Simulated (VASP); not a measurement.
# In₂Au: electron bands, by element

In₂Au (space group Fm3̄m, No. 225); a = 6.414 Å. An LDA calculation by VASP (8 × 8 × 8 k-points). The size of the dots shows how much of each state lies on each element, as shares of the weight projected on atoms.

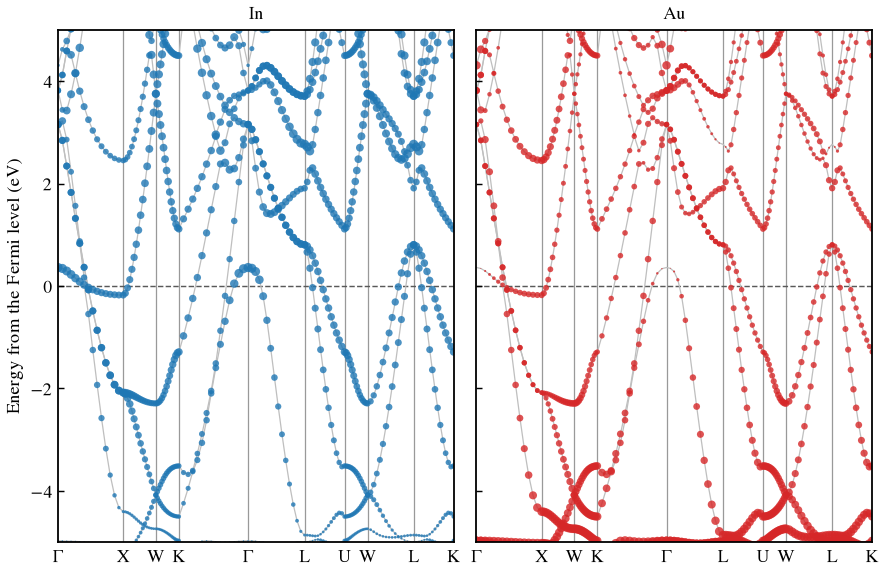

Within 0.3 eV of the Fermi level the states on these lines have 67 % of their weight on In and 33 % on Au. Spin–orbit coupling is left out; with Au and In in the crystal it would split and shift some of these bands, gaps included.

Run time: 35 s on 4 MPI ranks of Intel Xeon Platinum 8559C (Emerald Rapids), shared host (VASP, SCF and bands, LDA, In2Au, 3 atoms, k-mesh 8×8×8, cutoff 400 eV).
